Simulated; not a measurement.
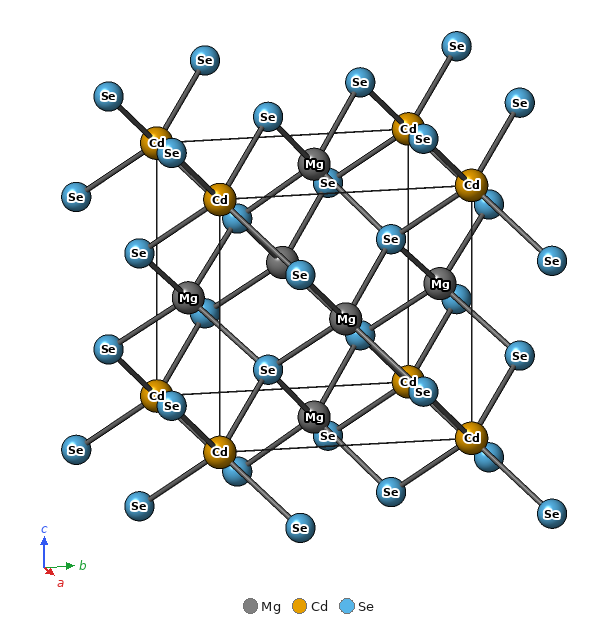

Shown here is a ball-and-stick view of the crystal, taken slightly off an axis. The lines enclose the conventional unit cell; boundary atoms appear with their images. Some atoms of the next cells are drawn as well. Cell: a = 6.04 Å, b = 6.04 Å, c = 6.04 Å, α = 90.00°, β = 90.00°, γ = 90.00°.

Starting structure: a structure type filled with these elements by a generator (whether the compound takes this form wasn't checked). Earlier steps of the study, as a rule a relaxation of our own, may have changed the cell and positions, so they can lie some per cent off the listed ones. It was the input of a calculation with the program.

### Notes on the structure:

Its composition is Mg₃CdSe₄. The space group is P-43m (No. 215); the lattice is primitive cubic. Cell content 3 Mg, 1 Cd, 4 Se; Z = 1. Each Mg has four Se in a tetrahedral arrangement at about 2.6 Å. Cd bonds to four Se in a tetrahedral arrangement at about 2.7 Å. The neighbours of Se are three Mg and one Cd in a tetrahedral arrangement (about 2.6 Å to Mg, 2.7 Å to Cd). The bonds build a three-dimensional framework.

Results below were computed with DFT PBE, scalar-relativistic, plane waves, PAW; the settings were a 420 eV plane-wave basis, 6×6×6 k-mesh, Gaussian smearing of 0.02 eV, no spin polarisation.

### How large a gap does the method give, if there is one?

A semiconductor at this level, with a gap of 1.93 eV, direct.

### What charge does Bader's analysis assign to each element?

Mg +1.60 e; Cd +0.72 e; Se -1.38 e.

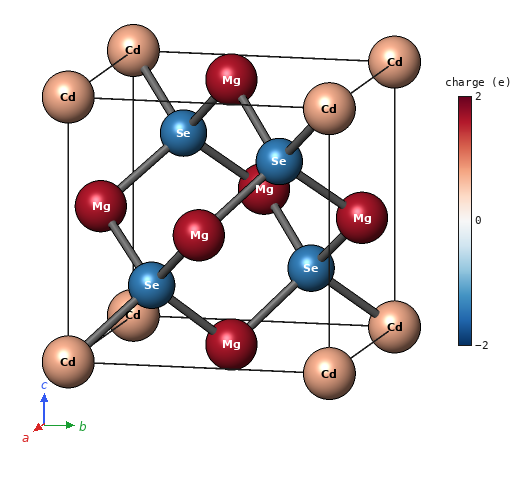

The atoms coloured by those charges. The run's cell of 8 atoms is drawn.

### Is the structure relaxed at this level of theory?

Yes. The largest force is 0.01 eV/Å. The pressure is 0.0 GPa, close to zero.

The PBE single point behind this (8 atoms in its input) took 8.3 min on one thread of Intel Xeon at 2.5 GHz (Skylake/Cascade Lake), with a peak memory of 1 GiB. Launch command: `dft run input.yaml --threads 1 --pin off --max-ram 2560MiB --backend cpu --events-out ev --progress --plain --runs-dir out`. The host was shared, and the program was a development build.
